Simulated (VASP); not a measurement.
**Run report: MoS₂, single-point calculation**

The run: single-point calculation of MoS₂ (3 atoms in the cell). Method and program: Kohn-Sham DFT of a periodic cell, PBEsol, VASP PAW PBE potentials, recommended, no spin polarisation (VASP 6.6.1).

The structure derives from an entry of the Crystallography Open Database.

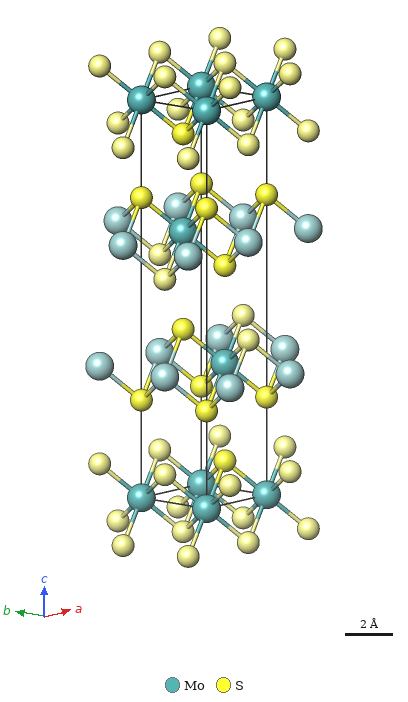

Figure 1. The structure as given in the input (ball-and-stick view of the cell 3 times as large as that of the calculation, set on its symmetry axes, seen at an oblique angle; neighbours outside the cell are drawn fainter). Near neighbours in the crystal (not all of them lie inside the picture): Mo has 6 S at 2.41 Å; S has 3 Mo at 2.41 Å.

**INCAR**
```
  ALGO = Fast
  EDIFF = 1E-6
  ENCUT = 520
  GGA = PS
  ISIF = 2
  ISMEAR = 0
  LASPH = T
  LCHARG = F
  LREAL = F
  LWAVE = F
  NBANDS = 20
  NELM = 100
  PREC = Accurate
  SIGMA = 0.1
```

**KPOINTS**
```
k-points
0
Gamma
  15 15 15
```

**POSCAR**
```
MoS2
1.0
    1.5604912906      0.9009500667      6.0764459969
   -1.5604912906      0.9009500667      6.0764459969
    0.0000000000     -1.8019001334      6.0764459969
Mo S
1 2
Direct
    0.0000000000      0.0000000000      0.0000000000
    0.7544777007      0.7544777007      0.7544777007
    0.2455222993      0.2455222993      0.2455222993
```

Run as:
```bash
cat potpaw_PBE.64/Mo_sv/POTCAR potpaw_PBE.64/S/POTCAR > POTCAR
mpirun -np 1 vasp_std > vasp.out
```

**OSZICAR**
```
N       E                     dE             d eps       ncg     rms          rms(c)
DAV:   1     0.178019033034E+03    0.17802E+03   -0.13493E+04 13792   0.123E+03
DAV:   2    -0.170308299625E+02   -0.19505E+03   -0.19007E+03 16888   0.315E+02
DAV:   3    -0.240501129977E+02   -0.70193E+01   -0.69367E+01 17136   0.555E+01
DAV:   4    -0.241272912798E+02   -0.77178E-01   -0.77115E-01 16620   0.614E+00
DAV:   5    -0.241283782126E+02   -0.10869E-02   -0.10868E-02 17312   0.715E-01    0.250E+01
RMM:   6    -0.231777116101E+02    0.95067E+00   -0.51343E+00 14965   0.135E+01    0.948E+00
RMM:   7    -0.227701291337E+02    0.40758E+00   -0.95916E-01 14211   0.593E+00    0.695E+00
RMM:   8    -0.226474918440E+02    0.12264E+00   -0.41360E-01 14912   0.401E+00    0.106E+00
RMM:   9    -0.226449776127E+02    0.25142E-02   -0.44002E-02 16706   0.150E+00    0.194E-01
RMM:  10    -0.226453690519E+02   -0.39144E-03   -0.83049E-03 17464   0.588E-01    0.993E-02
RMM:  11    -0.226454655894E+02   -0.96538E-04   -0.11781E-03 17105   0.233E-01    0.305E-02
RMM:  12    -0.226454955940E+02   -0.30005E-04   -0.30420E-04 17388   0.109E-01    0.152E-02
RMM:  13    -0.226455011535E+02   -0.55595E-05   -0.58613E-05 17020   0.515E-02    0.593E-03
RMM:  14    -0.226455023456E+02   -0.11921E-05   -0.16341E-05 14612   0.234E-02    0.212E-03
RMM:  15    -0.226455026581E+02   -0.31249E-06   -0.32662E-06 11862   0.112E-02
   1 F= -.22645503E+02 E0= -.22643167E+02  d E =-.467050E-02
```

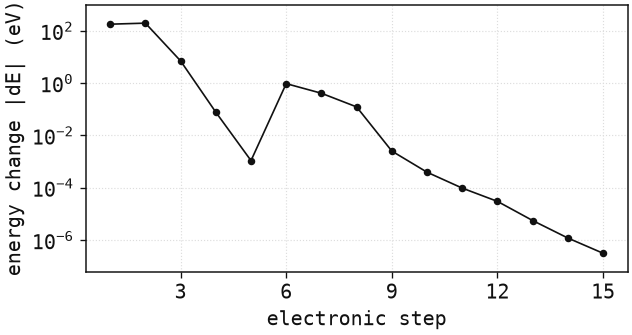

Figure 2. Convergence of the self-consistent field: energy change |dE| against the electronic step. It takes 15 electronic steps. The density is held fixed in the first few steps, and dE rises again when its update begins.

**Parts of OUTCAR**
```
EDIFF = 1E-6
   ENCUT = 520
   GGA = PS
   ISIF = 2
   ISMEAR = 0
   LASPH = T
   LREAL = F
   NELM = 100
   PREC = Accurate

 ion  position               nearest neighbor table
   1  0.000  0.000  0.000-   2 2.41   2 2.41   3 2.41   3 2.41   2 2.41   3 2.41
   2  0.754  0.754  0.754-   1 2.41   1 2.41   1 2.41
   3  0.246  0.246  0.246-   1 2.41   1 2.41   1 2.41

  LATTYP: Found a trigonal (rhomboedric) cell.
 ALAT       =     6.3379839100
 COS(alpha) =     0.8787587433

  Lattice vectors:

 A1 = (   1.5604912906,   0.9009500667,   6.0764459969)
 A2 = (  -1.5604912906,   0.9009500667,   6.0764459969)
 A3 = (   0.0000000000,  -1.8019001334,   6.0764459969)

Analysis of symmetry for initial positions (statically):
=====================================================================
 Subroutine PRICEL returns:
 Original cell was already a primitive cell.

 Routine SETGRP: Setting up the symmetry group for a
 trigonal (rhombohedral) supercell.

 Subroutine GETGRP returns: Found 12 space group operations
 (whereof 12 operations were pure point group operations)
 out of a pool of 12 trial point group operations.

The static configuration has the point symmetry D_3d.

Analysis of symmetry for dynamics (positions and initial velocities):
=====================================================================
 Subroutine PRICEL returns:
 Original cell was already a primitive cell.

 Routine SETGRP: Setting up the symmetry group for a
 trigonal (rhombohedral) supercell.

 Subroutine GETGRP returns: Found 12 space group operations
 (whereof 12 operations were pure point group operations)
 out of a pool of 12 trial point group operations.

The dynamic configuration has the point symmetry D_3d.

 Subroutine INISYM returns: Found 12 space group operations
 (whereof 12 operations are pure point group operations),
 and found     1 'primitive' translations

----------------------------------------------------------------------------------------

                                     Primitive cell

  volume of cell :      51.2582

  direct lattice vectors                    reciprocal lattice vectors
     1.560491291  0.900950067  6.076445997     0.320411913  0.184989904  0.054856627
    -1.560491291  0.900950067  6.076445997    -0.320411913  0.184989904  0.054856627
     0.000000000 -1.801900133  6.076445997     0.000000000 -0.369979809  0.054856627

  length of vectors
     6.337983910  6.337983910  6.337983910     0.374024476  0.374024476  0.374024476

  position of ions in fractional coordinates (direct lattice)
     0.000000000  0.000000000  0.000000000
     0.754477701  0.754477701  0.754477701
     0.245522299  0.245522299  0.245522299

  ion indices of the primitive-cell ions
   primitive index   ion index
                 1           1
                 2           2
                 3           3

----------------------------------------------------------------------------------------

 KPOINTS: k-points

Automatic generation of k-mesh.
 Grid dimensions read from file:
 generate k-points for:   15   15   15

 Generating k-lattice:

  Cartesian coordinates                     Fractional coordinates (reciprocal lattice)
     0.021360794  0.012332660  0.003657108     0.066666667  0.000000000  0.000000000
    -0.021360794  0.012332660  0.003657108     0.000000000  0.066666667  0.000000000
     0.000000000 -0.024665321  0.003657108     0.000000000  0.000000000  0.066666667

  Length of vectors
     0.024934965  0.024934965  0.024934965

  Shift w.r.t. Gamma in fractional coordinates (k-lattice)
     0.000000000  0.000000000  0.000000000

 Subroutine IBZKPT returns following result:
 ===========================================

 Found    344 irreducible k-points:

 Following reciprocal coordinates:
            Coordinates               Weight
  0.000000  0.000000  0.000000      1.000000
  0.066667  0.000000 -0.000000      6.000000
  0.133333  0.000000 -0.000000      6.000000
  0.200000 -0.000000 -0.000000      6.000000
  0.266667  0.000000 -0.000000      6.000000
  0.333333  0.000000 -0.000000      6.000000
  0.400000 -0.000000  0.000000      6.000000
  0.466667  0.000000  0.000000      6.000000
  0.066667  0.066667 -0.000000      6.000000
  0.133333  0.066667 -0.000000     12.000000
  0.200000  0.066667  0.000000     12.000000
  0.266667  0.066667 -0.000000     12.000000
  0.333333  0.066667 -0.000000     12.000000
  0.400000  0.066667  0.000000     12.000000
  0.466667  0.066667 -0.000000     12.000000
 -0.466667  0.066667  0.000000     12.000000
 -0.400000  0.066667  0.000000     12.000000
 -0.333333  0.066667  0.000000     12.000000
 -0.266667  0.066667  0.000000     12.000000
 -0.200000  0.066667  0.000000     12.000000
 -0.133333  0.066667  0.000000     12.000000
 -0.066667  0.066667  0.000000      6.000000
  0.133333  0.133333 -0.000000      6.000000
  0.200000  0.133333 -0.000000     12.000000
 [... further k-points ...]
   k-points           NKPTS =    344   k-points in BZ     NKDIM =    344   number of bands    NBANDS=     20
   number of dos      NEDOS =    301   number of ions     NIONS =      3
   total plane-waves  NPLWV = 110592
   dimension x,y,z NGX =    48 NGY =   48 NGZ =   48
   dimension x,y,z NGXF=    96 NGYF=   96 NGZF=   96
   ions per type =               1   2
   NGX,Y,Z   is equivalent  to a cutoff of  12.59, 12.59, 12.59 a.u.
   NGXF,Y,Z  is equivalent  to a cutoff of  25.18, 25.18, 25.18 a.u.
 SYSTEM =  unknown system
   PREC   = accura    normal or accurate (medium, high low for compatibility)
   ISTART =      0    job   : 0-new  1-cont  2-samecut
   ICHARG =      2    charge: 1-file 2-atom 10-const
   ISPIN  =      1    spin polarized calculation?
   LNONCOLLINEAR =      F non collinear calculations
   LSORBIT =      F    spin-orbit coupling
   LASPH  =      T    aspherical Exc in radial PAW
   ENCUT  =  520.0 eV  38.22 Ry    6.18 a.u.  11.78 11.78 11.78*2*pi/ulx,y,z
   NELM   =    100;   NELMIN=  2; NELMDL= -5     # of ELM steps
   EDIFF  = 0.1E-05   stopping-criterion for ELM
   LREAL  =      F    real-space projection
   EDIFFG = 0.1E-04   stopping-criterion for IOM
   NSW    =      0    number of steps for IOM
   IBRION =     -1    ionic relax: 0-MD 1-quasi-New 2-CG
   NFREE  =      0    steps in history (QN), initial steepest desc. (CG)
   ISIF   =      2    stress and relaxation
   ISYM   =      2    0-nonsym 1-usesym 2-fastsym
   POTIM  = 0.5000    time-step for ionic-motion
   TEBEG  =    0.0;   TEEND  =   0.0 temperature during run
   PSTRESS=    0.0 pullay stress
   NELECT =      26.0000    total number of electrons
   NUPDOWN=      -1.0000    fix difference up-down
   EMIN   =  10.00;   EMAX   =-10.00  energy-range for DOS
   EFERMI =   0.00;   METHOD = LEGACY
   ISMEAR =     0;   SIGMA  =   0.10  broadening in eV -4-tet -1-fermi 0-gaus
   EFERMI_NEDOS =   21; number of points for ismear=-14 and -15
   IALGO  =     68    algorithm
   IMIX   =      4    mixing-type and parameters
     AMIX     =   0.40;   BMIX     =  1.00
     AMIX_MAG =   1.60;   BMIX_MAG =  1.00
  volume/ion in A,a.u.               =      17.09       115.30
  Fermi-wavevector in a.u.,A,eV,Ry     =   1.305604  2.467235 23.192532  1.704603
  Thomas-Fermi vector in A             =   2.436462
   LORBIT       =      0    0 simple, 1 ext, 2 COOP (PROOUT), +10 PAW based schemes
   GGA     = PS    functional components
   LHFCALC =     F    Hartree Fock is set to
   AEXX    =    0.0000 exact exchange contribution
   IVDW    =     0    specifies the selected vdW correction
   LEPSILON=     F    determine dielectric tensor
   LRPA    =     F    only Hartree local field effects (RPA)
 non-spin polarized calculation
 RMM-DIIS sequential band-by-band and
 Gauss-broadening in eV      SIGMA  =   0.10
  energy-cutoff  :      520.00
  volume of cell :       51.26
 maximum number of plane-waves:      1401
   NGX = 23   NGY = 23   NGZ = 23

 number of electron      26.0000001 magnetization

 Free energy of the ion-electron system (eV)
  ---------------------------------------------------
  ext. energy  EPLUGINS =         0.00000000
  ---------------------------------------------------
  free energy    TOTEN  =       -22.64550266 eV

  energy without entropy =      -22.64083216  energy(sigma->0) =      -22.64316741

 E-fermi :   8.1729     XC(G=0): -11.2943     alpha+bet :-14.0813

 val. band max:        8.1637720269   @ k =   0.4000   0.2667   0.0667
 cond. band min:       8.1905083036   @ k =   0.4667   0.2667  -0.0000
 fundamental gap:      0.0267362768
 Fermi energy:         8.1729010910

 k-point     1 :       0.0000    0.0000    0.0000
  band No.  band energies     occupation
      1     -53.4388      2.00000
      2     -27.5833      2.00000
      3     -27.4002      2.00000
      4     -27.4002      2.00000
      5      -7.0808      2.00000
      6      -5.4321      2.00000
      7       0.9161      2.00000
      8       4.4236      2.00000
      9       4.4236      2.00000
     10       6.5002      2.00000
     11       6.5057      2.00000
     12       7.3302      2.00000
     13       7.3302      2.00000
     14       8.2467      0.29634
     15       8.2467      0.29634
     16      11.4179      0.00000
     17      11.4179      0.00000
     18      14.5075      0.00000
     19      14.9887      0.00000
     20      17.8970      0.00000

 k-point     2 :       0.0667    0.0000   -0.0000
  band No.  band energies     occupation
      1     -53.4367      2.00000
      2     -27.5794      2.00000
      3     -27.4203      2.00000
      4     -27.4048      2.00000
      5      -7.0041      2.00000
      6      -5.4126      2.00000
      7       1.0176      2.00000
      8       4.2060      2.00000
      9       4.4663      2.00000
     10       6.4412      2.00000
     11       6.6044      2.00000
     12       7.0321      2.00000
     13       7.0670      2.00000
     14       8.2890      0.10048
     15       8.4996      0.00000
     16      11.1833      0.00000
     17      11.3674      0.00000
     18      14.8913      0.00000
     19      15.2544      0.00000
     20      17.5332      0.00000

 k-point     3 :       0.1333    0.0000   -0.0000
  band No.  band energies     occupation
      1     -53.4308      2.00000
      2     -27.5682      2.00000
      3     -27.4768      2.00000
      4     -27.4177      2.00000
      5      -6.7810      2.00000
      6      -5.3547      2.00000
      7       1.3039      2.00000
      8       3.7574      2.00000
      9       4.5636      2.00000
     10       5.8958      2.00000
     11       6.4239      2.00000
     12       6.6653      2.00000
     13       6.9557      2.00000
     14       8.3321      0.02434
     15       8.8747      0.00000
     16      10.8666      0.00000
     17      11.2699      0.00000
     18      15.6149      0.00000
     19      15.7499      0.00000
     20      17.2643      0.00000

 k-point     4 :       0.2000   -0.0000   -0.0000
  band No.  band energies     occupation
      1     -53.4220      2.00000
      2     -27.5604      2.00000
      3     -27.5505      2.00000
      4     -27.4366      2.00000
      5      -6.4340      2.00000
      6      -5.2579      2.00000
      7       1.7019      2.00000
      8       3.3575      2.00000
      9       4.6211      2.00000
     10       4.7837      2.00000
     11       6.3320      2.00000
     12       6.4177      2.00000
     13       6.6879      2.00000
     14       8.4638      0.00004
     15       9.1259      0.00000
     16      10.9261      0.00000
     17      11.2216      0.00000
     18      15.5719      0.00000
     19      16.1356      0.00000
     20      17.5942      0.00000

 k-point     5 :       0.2667    0.0000   -0.0000
  band No.  band energies     occupation
      1     -53.4119      2.00000
      2     -27.6528      2.00000
      3     -27.5324      2.00000
      4     -27.4582      2.00000
      5      -6.0110      2.00000
      6      -5.1149      2.00000
      7       2.0217      2.00000
      8       3.1935      2.00000
      9       3.6864      2.00000
     10       4.5455      2.00000
     11       5.8775      2.00000
     12       6.3552      2.00000
     13       6.4226      2.00000
     14       8.8241      0.00000
     15       9.2481      0.00000
     16      11.2479      0.00000
     17      11.2954      0.00000
     18      15.1492      0.00000
     19      15.7759      0.00000
     20      17.8780      0.00000

 [... the levels of 18 k-points are left out ...]

 k-point    24 :       0.2000    0.1333   -0.0000
  band No.  band energies     occupation
      1     -53.4253      2.00000
      2     -27.5580      2.00000
      3     -27.5256      2.00000
      4     -27.4318      2.00000
      5      -6.5418      2.00000
      6      -5.3386      2.00000
      7       1.6591      2.00000
      8       3.4174      2.00000
      9       4.5318      2.00000
     10       5.3701      2.00000
     11       6.0192      2.00000
     12       6.4563      2.00000
     13       7.0704      2.00000
     14       8.5053      0.00000
     15       8.8863      0.00000
     16      10.9696      0.00000
     17      11.1824      0.00000
     18      15.7659      0.00000
     19      16.2695      0.00000
     20      17.3691      0.00000

 [... further k-points ...]

------------------------ aborting loop because EDIFF is reached ----------------------------------------

  FORCE on cell =-STRESS in cart. coord.  units (eV):
  Direction    XX          YY          ZZ          XY          YZ          ZX
  --------------------------------------------------------------------------------------
  -------------------------------------------------------------------------------------
  Total        0.0028429      0.0028429      0.0104302      0.0000000      0.0000000      0.0000000
  in kB        0.0888615      0.0888615      0.3260163      0.0000000      0.0000000      0.0000000
  external PRESSURE =       0.1679131 kB  Pullay stress =       0.0000000 kB

 VOLUME and BASIS-vectors are now :
 -----------------------------------------------------------------------------
  energy-cutoff  :      520.00
  volume of cell :       51.26
      direct lattice vectors                 reciprocal lattice vectors
     1.560491291  0.900950067  6.076445997     0.320411913  0.184989904  0.054856627
    -1.560491291  0.900950067  6.076445997    -0.320411913  0.184989904  0.054856627
     0.000000000 -1.801900133  6.076445997     0.000000000 -0.369979809  0.054856627

 POSITION                                       TOTAL-FORCE (eV/Angst)
 -----------------------------------------------------------------------------------
      0.00000      0.00000      0.00000         0.000000      0.000000      0.000000
      0.00000      0.00000     13.75363         0.000000     -0.000000      0.002082
      0.00000      0.00000      4.47571         0.000000      0.000000     -0.002082
 -----------------------------------------------------------------------------------
    total drift:                                0.000000      0.000000      0.000000

  FREE ENERGIE OF THE ION-ELECTRON SYSTEM (eV)
  ---------------------------------------------------
  free  energy   TOTEN  =       -22.6455026581 eV

  energy  without entropy=      -22.6408321553  energy(sigma->0) =      -22.64316741
```

**CONTCAR**
```
MoS2
   1.00000000000000
     1.5604912905999999    0.9009500667000000    6.0764459969000004
    -1.5604912905999999    0.9009500667000000    6.0764459969000004
     0.0000000000000000   -1.8019001334000000    6.0764459969000004
  Mo              S
     1     2
Direct
     0.0000000000000000    0.0000000000000000    0.0000000000000000
     0.7544777007000008    0.7544777007000008    0.7544777007000008
     0.2455222992999992    0.2455222992999992    0.2455222992999992

  0.00000000E+00  0.00000000E+00  0.00000000E+00
  0.00000000E+00  0.00000000E+00  0.00000000E+00
  0.00000000E+00  0.00000000E+00  0.00000000E+00
```

**Summary**

```json
{"quantity": "outcome", "value": "converged"}
{"quantity": "space group (tolerance 0.01 Å)", "value": "R-3m (166)"}
{"quantity": "electrons treated", "value": "26"}
{"quantity": "free energy", "value": "−22.6455 eV"}
{"quantity": "Fermi energy", "value": "8.173 eV"}
{"quantity": "gap on the k-point mesh", "value": "none (metallic)"}
{"quantity": "pressure", "value": "0.02 GPa"}
{"quantity": "largest force (length of the vector)", "value": "0.002 eV/Å"}
{"quantity": "hardware", "value": "1 thread of Intel Xeon (Sapphire Rapids), 64 GiB of memory available, shared host"}
{"quantity": "wall time", "value": "12 min"}
{"quantity": "peak memory", "value": "0.55 GiB"}
```
